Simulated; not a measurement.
# Mg3Au (P6_3/mmc): SCF with some post-processing, by script

The task is an SCF with some post-processing, for Mg3Au (P6_3/mmc).

All numbers are computed with an electronic-structure code through its Python package. Level of theory: DFT PBE, plane waves, PAW.

## 1. The system

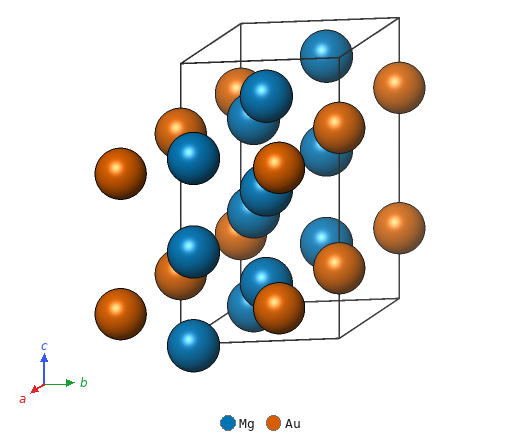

The starting structure, viewed slightly off an axis; magnesium blue, gold orange. 2×1×1 cells are drawn. Atoms on cell faces are repeated.

POSCAR_mg3au, read by the script:

```text
Mg3Au
1.0
   4.64000000    0.00000000    0.00000000
  -2.32000000    4.01835787    0.00000000
   0.00000000    0.00000000    8.46000000
Mg Au
6 2
Direct
   0.33333333    0.66666667    0.58300000
   0.66666667    0.33333333    0.08300000
   0.33333333    0.66666667    0.91700000
   0.66666667    0.33333333    0.41700000
   0.33333333    0.66666667    0.25000000
   0.66666667    0.33333333    0.75000000
   0.00000000    0.00000000    0.25000000
   0.00000000    0.00000000    0.75000000
```

## 2. Script

The input, mg3au.py:

```python
'''Electronic structure of Mg3Au, looked at from several sides.'''

from pathlib import Path
import warnings

import dft as az
from ase.io import read
from ase.io.cube import read_cube_data
from ase.units import Bohr
import matplotlib.pyplot as plt
import numpy as np
from pymatgen.core import Structure
from pymatgen.symmetry.analyzer import SpacegroupAnalyzer
from scipy.ndimage import map_coordinates


def main() -> None:
    warnings.simplefilter('ignore', az.DeckWarning)

    atoms = read('POSCAR_mg3au', format='vasp')
    system = az.Crystal.from_ase(atoms)

    job = (
        system.calculation()
        .functional('PBE')
        .basis(16 * az.Ha)
        .accuracy('low')  # preset for grids and thresholds
        .kpoints(7, 7, 4, center='gamma')  # symmetry reduces this mesh to its irreducible points
        .occupations('Methfessel-Paxton', width=0.05)  # the run then minimises F = E - TS
        .density()  # keep the density on its grid
        .output_files(volumetric_format=['cube', 'npy'])
        .band_table()  # levels at the mesh points
    )
    res = job.run(threads=1)
    rep = res.report

    n_atoms = len(rep['lattice']['sites'])
    print('F =', round(rep['free_energy_ev'], 4), 'eV for', n_atoms, 'atoms')
    print('E(sigma -> 0) =', round(rep['energy_sigma0_ev'], 4), 'eV, TS =', round(rep['entropy_ts_ev'], 5), 'eV')
    print('closed by', rep['closed_by'], 'after', rep['n_iterations'], 'iterations')

    # cube files hold the density in electrons per cubic bohr
    folder = Path(res.write_results('cubes'))
    print('\n'.join((folder / 'rho.cube').read_text().splitlines()[: 6 + 6]))
    values, cube_atoms = read_cube_data(str(folder / 'rho.cube'))
    print('electrons from the file:', round(values.mean() * cube_atoms.get_volume() / Bohr ** 3, 3))

    table = np.array(rep['eigenvalues_ev']) - rep['fermi_energy_ev']
    filling = np.array(rep['occupations'])
    weights = np.tile(rep['kweights'], len(table) // len(rep['kweights']))
    print('band   lowest  highest (eV from E_F)  electrons')
    for band in range(table.shape[1]):
        if table[:, band].max() > -8:
            print(f'{band + 1:4d} {table[:, band].min():8.3f} {table[:, band].max():8.3f} {weights @ filling[:, band]:18.4f}')
    print('electrons counted from the table:', round(float(weights @ filling.sum(axis=1)), 5))

    final = Structure(res.lattice.cell_ang, [s.symbol for s in res.lattice.sites], [s.position_frac for s in res.lattice.sites])
    # the grid holds the pseudo-density, which differs from the true one inside the cores
    rho = res.density()
    total = sum(channel.density_e_per_ang3 for channel in rho.channels[:2])
    grid_cell = np.asarray(rho.fft_grid_basis) @ res.lattice.cell_ang
    partner = min(final.get_neighbors(final[0], 5.0), key=lambda n: n.nn_distance)
    line = np.linspace(final[0].coords, partner.coords, 13)
    points = (line @ np.linalg.inv(grid_cell)) * rho.dims
    values = map_coordinates(total, points.T, order=3, mode='grid-wrap')
    print(f'from {final[0].specie} to {partner.specie}, {partner.nn_distance:.3f} A')
    for t, value in zip(np.linspace(0, partner.nn_distance, 13), values):
        print(f'{t:7.3f} A  {value:9.4f} e/A^3')

    analyser = SpacegroupAnalyzer(final, symprec=0.01)
    standard = analyser.get_conventional_standard_structure()
    print(analyser.get_crystal_system(), analyser.get_space_group_symbol(), len(standard), 'atoms in the conventional cell')
    print('a b c (A):', [round(x, 4) for x in standard.lattice.abc], ' angles:', [round(x, 2) for x in standard.lattice.angles])
    print(f'mass density {float(final.density):.3f} g/cm^3')

    print(final)

    field = sum(channel.density_e_per_ang3 for channel in res.density().channels[:2])
    fig, ax = plt.subplots(figsize=(4, 3.4))
    shown = ax.imshow(np.log10(np.clip(field[:, :, 0].T, 1e-3, None)), origin='lower', extent=(0, 1, 0, 1))
    fig.colorbar(shown, label='log10 density (e/A^3)')
    ax.set(xlabel='fraction of grid vector 1', ylabel='fraction of grid vector 2')
    fig.savefig('density_plane.png', dpi=100)
    print(f'plane through the origin: {field[:, :, 0].min():.4f} to {field[:, :, 0].max():.4f} e/A^3')


if __name__ == '__main__':
    main()
```

## 3. The input behind the calls

The engine receives this input:

```yaml
crystal:
  lattice:
    - [4.64, 0.0, 0.0]
    - [-2.32, 4.01835787, 0.0]
    - [0.0, 0.0, 8.46]
  atoms:
    - { symbol: Mg, position: [0.33333333, 0.66666667, 0.583] }
    - { symbol: Mg, position: [0.66666667, 0.33333333, 0.083] }
    - { symbol: Mg, position: [0.33333333, 0.66666667, 0.917] }
    - { symbol: Mg, position: [0.66666667, 0.33333333, 0.417] }
    - { symbol: Mg, position: [0.33333333, 0.66666667, 0.25] }
    - { symbol: Mg, position: [0.66666667, 0.33333333, 0.75] }
    - { symbol: Au, position: [0.0, 0.0, 0.25] }
    - { symbol: Au, position: [0.0, 0.0, 0.75] }
accuracy: low
basis:
  ecutwfc: 435.382179935808
kpoints:
  mp_grid:
    grid: [7, 7, 4]
    shift: [0.0, 0.0, 0.0]
hamiltonian:
  xc: pbe
scf:
  occupations:
    method: methfessel_paxton
    width: 0.05
output:
  write_density: true
  volumetric_format: [cube, npy]
  eigenvalues: true
```

## 4. Running it

On the command line:

```console
$ python mg3au.py
```

Log:

```text
F = -37842.5413 eV for 8 atoms
E(sigma -> 0) = -37842.5414 eV, TS = -0.00034 eV
closed by deck_thresholds after 6 iterations
dft rho
values in e/bohr^3 (x slowest, z fastest)
    8    0.000000    0.000000    0.000000
   32    0.274010    0.000000    0.000000
   32   -0.137005    0.237300    0.000000
   60    0.000000    0.000000    0.266451
   12   12.000000    0.000000    5.062397    9.320469
   12   12.000000    4.384165    2.531199    1.326928
   12   12.000000    0.000000    5.062397   14.660155
   12   12.000000    4.384165    2.531199    6.666614
   12   12.000000    0.000000    5.062397    3.996771
   12   12.000000    4.384165    2.531199   11.990312
electrons from the file: 98.0
band   lowest  highest (eV from E_F)  electrons
  33   -7.999   -5.482             2.0000
  34   -7.546   -5.320             2.0000
  35   -5.291   -4.968             2.0000
  36   -5.215   -4.965             2.0000
  37   -5.017   -4.601             2.0000
  38   -4.968   -4.591             2.0000
  39   -4.871   -4.505             2.0000
  40   -4.638   -4.471             2.0000
  41   -4.542   -4.328             2.0000
  42   -4.542   -4.270             2.0000
  43   -4.368   -4.071             2.0000
  44   -4.328   -3.525             2.0000
  45   -3.876   -1.813             2.0000
  46   -3.876    0.532             1.9898
  47   -2.794    2.124             1.8371
  48   -2.612    2.124             1.7143
  49   -1.646    2.124             1.5306
  50   -0.898    2.355             0.8672
  51   -0.435    2.540             0.0611
  52    0.455    2.827            -0.0000
  53    1.806    3.623             0.0000
  54    1.806    3.707             0.0000
  55    2.536    4.428             0.0000
  56    2.536    4.923             0.0000
  57    3.528    6.644             0.0000
  58    3.666    6.644             0.0000
electrons counted from the table: 98.0
from Mg to Mg, 2.817 A
  0.000 A    31.3852 e/A^3
  0.235 A    21.0033 e/A^3
  0.470 A     5.6755 e/A^3
  0.704 A     0.5716 e/A^3
  0.939 A     0.1632 e/A^3
  1.174 A     0.1329 e/A^3
  1.409 A     0.1303 e/A^3
  1.643 A     0.1303 e/A^3
  1.878 A     0.1566 e/A^3
  2.113 A     0.5707 e/A^3
  2.348 A     5.6806 e/A^3
  2.582 A    21.0058 e/A^3
  2.817 A    31.3818 e/A^3
hexagonal P6_3/mmc 8 atoms in the conventional cell
a b c (A): [4.64, 4.64, 8.46]  angles: [90.0, 90.0, 120.0]
mass density 5.682 g/cm^3
Full Formula (Mg6 Au2)
Reduced Formula: Mg3Au
abc   :   4.640000   4.640000   8.460000
angles:  90.000000  90.000000 120.000000
pbc   :       True       True       True
Sites (8)
  #  SP           a         b      c
---  ----  --------  --------  -----
  0  Mg    0.333333  0.666667  0.583
  1  Mg    0.666667  0.333333  0.083
  2  Mg    0.333333  0.666667  0.917
  3  Mg    0.666667  0.333333  0.417
  4  Mg    0.333333  0.666667  0.25
  5  Mg    0.666667  0.333333  0.75
  6  Au    0         0         0.25
  7  Au    0         0         0.75
plane through the origin: 0.0401 to 0.5573 e/A^3
```

Wall time 10 s (1 thread of Intel Xeon Platinum 8375C at 2.90GHz (Ice Lake), shared host); peak memory 0.64 GiB.

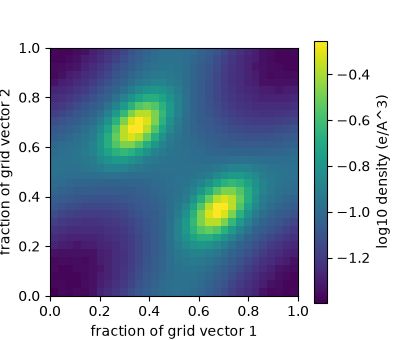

The script's own figure, density_plane.png.

Lines on the test bed's own set-up are left out of the output.

## 5. The run's own record

From the engine's report, whether the script printed it or not:

| item | value |
| --- | --- |
| SCF cycles in all | 6 |
| k-points solved | 24 |
| plane waves | 3251 |
| bands | 59 |
| valence electrons | 98 |
| free energy (eV) | -37842.54132 |
| Fermi level (eV) | 9.470 |
| lowest empty less highest filled level on the mesh, by band count (eV) | -3.022 |

## 6. Density on the grid

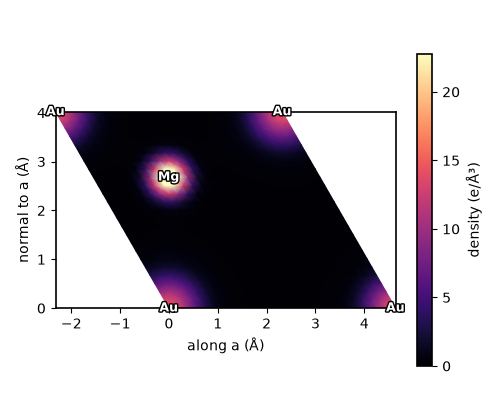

Density in a lattice plane of the grid's cell (edges 4.64 and 4.64 Å, at 0.250 of the third edge), which holds Mg and Au. Only atoms in the plane are labelled; the density scale stops at 22.76 e/Å³. It is the smooth density of the valence electrons, not physical close to the nuclei.

## 7. Results

```
       quantity                                value
    free energy  -37842.5413 eV (-4730.3177 eV/atom)
gap on the mesh                                 none
```

In words: The mesh shows no gap. Caveats:
- The negative TS is no error: cold and Methfessel-Paxton smearing have a generalised entropy.
- The computed bands are complete only to about 3.7 eV above the Fermi level.
- The fields are valence quantities on the plane-wave grid; their values near the nuclei depend on the potentials.
- Levels are Kohn-Sham eigenvalues on this mesh, without spin-orbit coupling.
